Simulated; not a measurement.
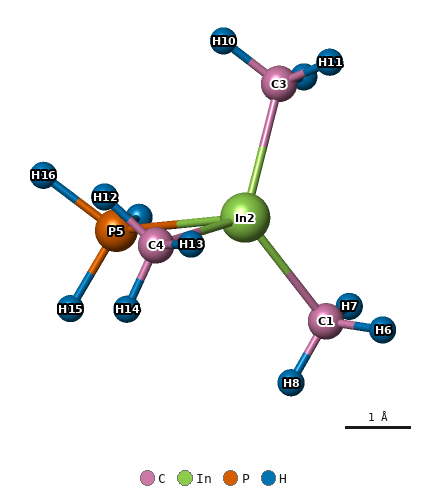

*The structure as given in the input (ball-and-stick view, seen at a tilt; atoms are numbered from 1 in the order of the input). Sticks mark near contacts.*

## Run report: C3H12InP, molecular dynamics (part 1 of 2)

The run: molecular dynamics of C3H12InP, SMILES [CH3][In-]([CH3])([CH3])[PH3+]. Method and program: RKS BLYP-d4/def2-SVP.

The geometry comes from this level: PBE0-D4/def2-TZVP. Figures and captions count atoms from 1; the log counts them from 0 in places.

### Input file
```yaml
crystal:
  periodic: [false, false, false]
  atoms:
    - {symbol: C, position_ang: [-0.560420, 1.177159, -1.918875]}
    - {symbol: In, position_ang: [0.395932, -0.147159, -0.482741]}
    - {symbol: C, position_ang: [2.198850, 0.515562, 0.537587]}
    - {symbol: C, position_ang: [-0.099898, -2.264928, -0.496514]}
    - {symbol: P, position_ang: [-1.375667, 0.510295, 1.683185]}
    - {symbol: H, position_ang: [-0.046343, 1.108930, -2.881014]}
    - {symbol: H, position_ang: [-0.516772, 2.217960, -1.591720]}
    - {symbol: H, position_ang: [-1.604883, 0.902572, -2.079857]}
    - {symbol: H, position_ang: [2.149814, 1.578314, 0.783263]}
    - {symbol: H, position_ang: [2.367765, -0.050320, 1.455981]}
    - {symbol: H, position_ang: [3.065354, 0.363594, -0.111042]}
    - {symbol: H, position_ang: [0.145744, -2.737873, 0.456477]}
    - {symbol: H, position_ang: [0.473370, -2.771679, -1.277034]}
    - {symbol: H, position_ang: [-1.159596, -2.424677, -0.705640]}
    - {symbol: H, position_ang: [-2.765438, 0.283163, 1.564946]}
    - {symbol: H, position_ang: [-1.218651, -0.100404, 2.947887]}
    - {symbol: H, position_ang: [-1.468160, 1.839091, 2.155211]}
basis:
  gaussian: {orbitals: def2-SVP}
hamiltonian: {xc: {name: BLYP}, dispersion: d4}
md: {timestep: 1 fs, n_steps: 50, ensemble: nvt_langevin, temperature: 500, initial_velocities: maxwell_boltzmann, friction: 0.01, seed: 113}
```

Run on 4 threads of Arm Neoverse V2, 23 GiB of memory available, shared host.

Command:
```bash
dft run in.yaml --threads 4 --pin off --events-out ev --progress --plain --max-ram 11315MiB
```

### The program's output
```
Functional definition: BLYP
  name "BLYP"
  cite "Becke, Phys. Rev. A 38, 3098 (1988) doi:10.1103/PhysRevA.38.3098"
  cite "Lee, Yang & Parr, Phys. Rev. B 37, 785 (1988) doi:10.1103/PhysRevB.37.785"
  parameter beta = 0.0042
  parameter a = 0.04918
  parameter b = 0.132
  parameter c = 0.2533
  parameter d = 0.349
  exchange = b88_x(beta = beta)
  correlation = lyp_c(a = a, b = b, c = c, d = d)
1693 factors; their error is unknown
mean field evaluation 1: about -17733.3038 eV, gradient 1.0e2 eV
mean field evaluation 2: about -17664.0271 eV, gradient 1.6e2 eV
mean field evaluation 4: about -17758.5826 eV, gradient 1.4e1 eV
mean field evaluation 8: about -17759.1389 eV, gradient 1.8e-1 eV
mean field evaluation 16: about -17759.0987 eV, gradient 1.2e-4 eV
mean field -17759.09873349 eV, -652.6348409064 hartree, gradient 6.5e-5 eV, S^2 0.000000; 0 other end points of the search recorded, 0 dependent functions left out
the calculation of the forces begins
reference -17759.09914756 eV, -652.6348561231 hartree; 33, 33 occupied and 113, 113 virtual orbitals, 1693 factors
md step     0: t =     0.00 fs  T =   470.6 K  F+E_penalty+E_count = -17759.83033406 eV  E_kin = 1.034080 eV  (27 SCF iters)
these checks for a lower state are left out or cut short: starts, cluster_reference, orbital_swaps, neighbouring_geometries, increment
1693 factors; their error is unknown
mean field -17758.97877276 eV, -652.6304324309 hartree, gradient 2.4e-5 eV, S^2 0.000000; 0 other end points of the search recorded, 0 dependent functions left out
the calculation of the forces begins
reference -17758.97918735 eV, -652.6304476666 hartree; 33, 33 occupied and 113, 113 virtual orbitals, 1693 factors
md step     1: t =     1.00 fs  T =   421.2 K  F+E_penalty+E_count = -17759.71020368 eV  E_kin = 0.925477 eV  (29 SCF iters, 3 dispersion substeps)
[... from here on the SCF iterations and repeated set-up lines of each step are left out, up to the last step ...]
md step     2: t =     2.00 fs  T =   318.9 K  F+E_penalty+E_count = -17759.52846582 eV  E_kin = 0.700774 eV  (30 SCF iters, 3 dispersion substeps)
md step     3: t =     3.00 fs  T =   308.1 K  F+E_penalty+E_count = -17759.47392562 eV  E_kin = 0.676990 eV  (31 SCF iters, 3 dispersion substeps)
md step     4: t =     4.00 fs  T =   299.7 K  F+E_penalty+E_count = -17759.49080562 eV  E_kin = 0.658558 eV  (31 SCF iters, 3 dispersion substeps)
md step     5: t =     5.00 fs  T =   288.5 K  F+E_penalty+E_count = -17759.47534900 eV  E_kin = 0.633904 eV  (31 SCF iters, 3 dispersion substeps)
md step     6: t =     6.00 fs  T =   261.0 K  F+E_penalty+E_count = -17759.42277482 eV  E_kin = 0.573437 eV  (30 SCF iters, 3 dispersion substeps)
md step     7: t =     7.00 fs  T =   226.9 K  F+E_penalty+E_count = -17759.36532976 eV  E_kin = 0.498582 eV  (31 SCF iters, 3 dispersion substeps)
md step     8: t =     8.00 fs  T =   214.3 K  F+E_penalty+E_count = -17759.33430541 eV  E_kin = 0.470839 eV  (31 SCF iters, 3 dispersion substeps)
md step     9: t =     9.00 fs  T =   249.6 K  F+E_penalty+E_count = -17759.38498381 eV  E_kin = 0.548430 eV  (30 SCF iters, 3 dispersion substeps)
md step    10: t =    10.00 fs  T =   288.0 K  F+E_penalty+E_count = -17759.51827411 eV  E_kin = 0.632898 eV  (30 SCF iters, 3 dispersion substeps)
md step    11: t =    11.00 fs  T =   347.8 K  F+E_penalty+E_count = -17759.61110819 eV  E_kin = 0.764202 eV  (30 SCF iters, 3 dispersion substeps)
md step    12: t =    12.00 fs  T =   316.0 K  F+E_penalty+E_count = -17759.55698944 eV  E_kin = 0.694469 eV  (30 SCF iters, 3 dispersion substeps)
md step    13: t =    13.00 fs  T =   307.9 K  F+E_penalty+E_count = -17759.49264352 eV  E_kin = 0.676616 eV  (30 SCF iters, 3 dispersion substeps)
md step    14: t =    14.00 fs  T =   306.8 K  F+E_penalty+E_count = -17759.52992269 eV  E_kin = 0.674084 eV  (30 SCF iters, 3 dispersion substeps)
md step    15: t =    15.00 fs  T =   321.4 K  F+E_penalty+E_count = -17759.58300057 eV  E_kin = 0.706348 eV  (30 SCF iters, 3 dispersion substeps)
md step    16: t =    16.00 fs  T =   331.8 K  F+E_penalty+E_count = -17759.57992809 eV  E_kin = 0.729209 eV  (30 SCF iters, 3 dispersion substeps)
md step    17: t =    17.00 fs  T =   317.1 K  F+E_penalty+E_count = -17759.52572559 eV  E_kin = 0.696742 eV  (31 SCF iters, 3 dispersion substeps)
md step    18: t =    18.00 fs  T =   281.7 K  F+E_penalty+E_count = -17759.47281269 eV  E_kin = 0.619035 eV  (30 SCF iters, 3 dispersion substeps)
md step    19: t =    19.00 fs  T =   266.4 K  F+E_penalty+E_count = -17759.44728461 eV  E_kin = 0.585442 eV  (30 SCF iters, 3 dispersion substeps)
md step    20: t =    20.00 fs  T =   259.4 K  F+E_penalty+E_count = -17759.43191587 eV  E_kin = 0.570021 eV  (30 SCF iters, 3 dispersion substeps)
md step    21: t =    21.00 fs  T =   252.5 K  F+E_penalty+E_count = -17759.44036423 eV  E_kin = 0.554792 eV  (30 SCF iters, 3 dispersion substeps)
md step    22: t =    22.00 fs  T =   275.0 K  F+E_penalty+E_count = -17759.47636200 eV  E_kin = 0.604309 eV  (30 SCF iters, 3 dispersion substeps)
md step    23: t =    23.00 fs  T =   292.0 K  F+E_penalty+E_count = -17759.47695871 eV  E_kin = 0.641547 eV  (30 SCF iters, 3 dispersion substeps)
md step    24: t =    24.00 fs  T =   253.6 K  F+E_penalty+E_count = -17759.41978862 eV  E_kin = 0.557329 eV  (30 SCF iters, 3 dispersion substeps)
md step    25: t =    25.00 fs  T =   231.8 K  F+E_penalty+E_count = -17759.39039727 eV  E_kin = 0.509418 eV  (29 SCF iters, 3 dispersion substeps)
md step    26: t =    26.00 fs  T =   247.8 K  F+E_penalty+E_count = -17759.41305764 eV  E_kin = 0.544496 eV  (30 SCF iters, 3 dispersion substeps)
md step    27: t =    27.00 fs  T =   245.3 K  F+E_penalty+E_count = -17759.42884321 eV  E_kin = 0.539017 eV  (30 SCF iters, 3 dispersion substeps)
md step    28: t =    28.00 fs  T =   237.3 K  F+E_penalty+E_count = -17759.42148060 eV  E_kin = 0.521383 eV  (30 SCF iters, 3 dispersion substeps)
md step    29: t =    29.00 fs  T =   233.2 K  F+E_penalty+E_count = -17759.41907370 eV  E_kin = 0.512353 eV  (31 SCF iters, 3 dispersion substeps)
md step    30: t =    30.00 fs  T =   229.1 K  F+E_penalty+E_count = -17759.41891585 eV  E_kin = 0.503504 eV  (31 SCF iters, 3 dispersion substeps)
md step    31: t =    31.00 fs  T =   230.1 K  F+E_penalty+E_count = -17759.43931568 eV  E_kin = 0.505599 eV  (31 SCF iters, 3 dispersion substeps)
md step    32: t =    32.00 fs  T =   258.1 K  F+E_penalty+E_count = -17759.49118008 eV  E_kin = 0.567158 eV  (30 SCF iters, 3 dispersion substeps)
md step    33: t =    33.00 fs  T =   268.3 K  F+E_penalty+E_count = -17759.53987533 eV  E_kin = 0.589674 eV  (30 SCF iters, 3 dispersion substeps)
md step    34: t =    34.00 fs  T =   272.7 K  F+E_penalty+E_count = -17759.51802515 eV  E_kin = 0.599342 eV  (30 SCF iters, 3 dispersion substeps)
md step    35: t =    35.00 fs  T =   237.8 K  F+E_penalty+E_count = -17759.44061198 eV  E_kin = 0.522565 eV  (30 SCF iters, 3 dispersion substeps)
md step    36: t =    36.00 fs  T =   246.3 K  F+E_penalty+E_count = -17759.43188500 eV  E_kin = 0.541302 eV  (30 SCF iters, 3 dispersion substeps)
md step    37: t =    37.00 fs  T =   289.2 K  F+E_penalty+E_count = -17759.48928065 eV  E_kin = 0.635399 eV  (31 SCF iters, 3 dispersion substeps)
md step    38: t =    38.00 fs  T =   291.1 K  F+E_penalty+E_count = -17759.50388286 eV  E_kin = 0.639662 eV  (32 SCF iters, 3 dispersion substeps)
md step    39: t =    39.00 fs  T =   272.6 K  F+E_penalty+E_count = -17759.46164618 eV  E_kin = 0.599015 eV  (31 SCF iters, 3 dispersion substeps)
md step    40: t =    40.00 fs  T =   261.0 K  F+E_penalty+E_count = -17759.39240330 eV  E_kin = 0.573502 eV  (31 SCF iters, 3 dispersion substeps)
md step    41: t =    41.00 fs  T =   242.9 K  F+E_penalty+E_count = -17759.33782031 eV  E_kin = 0.533668 eV  (30 SCF iters, 3 dispersion substeps)
md step    42: t =    42.00 fs  T =   245.5 K  F+E_penalty+E_count = -17759.33257431 eV  E_kin = 0.539445 eV  (31 SCF iters, 3 dispersion substeps)
md step    43: t =    43.00 fs  T =   250.1 K  F+E_penalty+E_count = -17759.37671584 eV  E_kin = 0.549657 eV  (30 SCF iters, 3 dispersion substeps)
md step    44: t =    44.00 fs  T =   271.8 K  F+E_penalty+E_count = -17759.42559809 eV  E_kin = 0.597167 eV  (30 SCF iters, 3 dispersion substeps)
md step    45: t =    45.00 fs  T =   264.8 K  F+E_penalty+E_count = -17759.39194219 eV  E_kin = 0.581808 eV  (30 SCF iters, 3 dispersion substeps)
md step    46: t =    46.00 fs  T =   236.8 K  F+E_penalty+E_count = -17759.31710165 eV  E_kin = 0.520256 eV  (30 SCF iters, 3 dispersion substeps)
md step    47: t =    47.00 fs  T =   280.3 K  F+E_penalty+E_count = -17759.34220347 eV  E_kin = 0.615844 eV  (30 SCF iters, 3 dispersion substeps)
md step    48: t =    48.00 fs  T =   304.3 K  F+E_penalty+E_count = -17759.42204804 eV  E_kin = 0.668765 eV  (30 SCF iters, 3 dispersion substeps)
md step    49: t =    49.00 fs  T =   313.3 K  F+E_penalty+E_count = -17759.44574609 eV  E_kin = 0.688355 eV  (30 SCF iters, 3 dispersion substeps)
these checks for a lower state are left out or cut short: starts, cluster_reference, orbital_swaps, neighbouring_geometries, increment
1693 factors; their error is unknown
mean field -17758.69957562 eV, -652.6201721250 hartree, gradient 2.5e-5 eV, S^2 0.000000; 0 other end points of the search recorded, 0 dependent functions left out
the calculation of the forces begins
reference -17758.69999474 eV, -652.6201875274 hartree; 33, 33 occupied and 113, 113 virtual orbitals, 1693 factors
1693 factors; their error is unknown
mean field evaluation 416: about -17734.1985 eV, gradient 9.7e1 eV
mean field -17758.69957562 eV, -652.6201721250 hartree, gradient 2.5e-5 eV, S^2 0.000000; 1 other end points of the search recorded, 0 dependent functions left out
the calculation of the forces begins
reference -17758.69999474 eV, -652.6201875274 hartree; 33, 33 occupied and 113, 113 virtual orbitals, 1693 factors
md step    50: t =    50.00 fs  T =   313.7 K  F+E_penalty+E_count = -17759.40340167 eV  E_kin = 0.689386 eV  (31 SCF iters, 3 dispersion substeps)
```

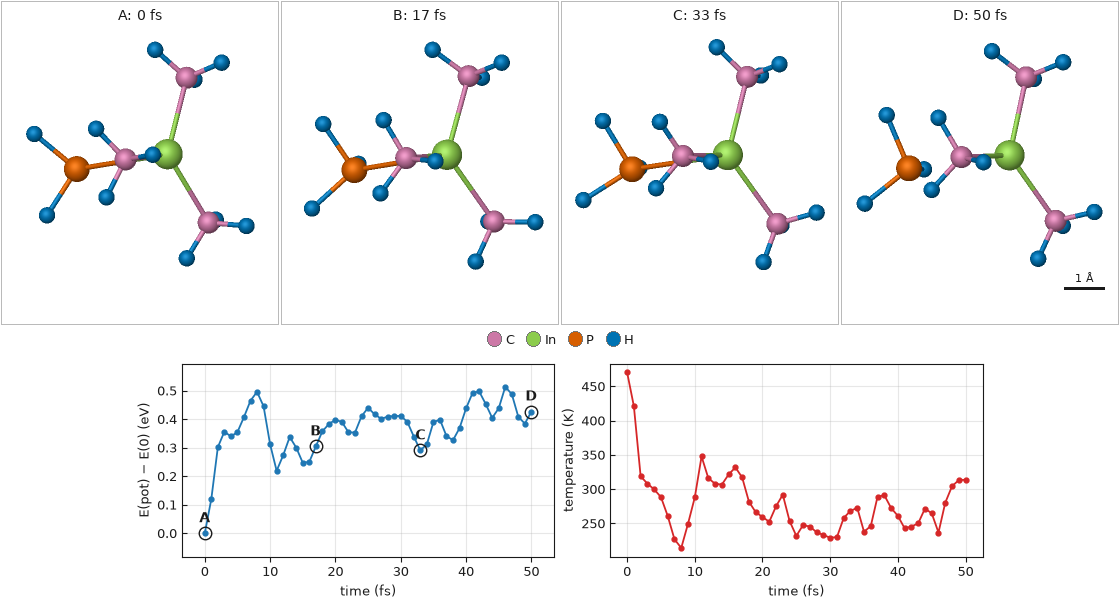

*Frames of the molecular dynamics (ball-and-stick, seen at a tilt) above the curves, on which the letters mark them.*

The trajectory kept here has 51 frames over 50 fs. The temperature starts at 471 K, ranges from 214 to 471 K and averages 261 K over the second half. The potential energy ends 0.427 eV above its first value. After an unweighted best fit of the last frame on the first, the root-mean-square displacement is 0.29 Å, and H15 has moved furthest (0.60 Å).

Cost: the run behind this (17 atoms in its input) took 1.8 min of wall time on 4 threads of Arm Neoverse V2. The machine was shared, so the time is rough. The program was a development build.
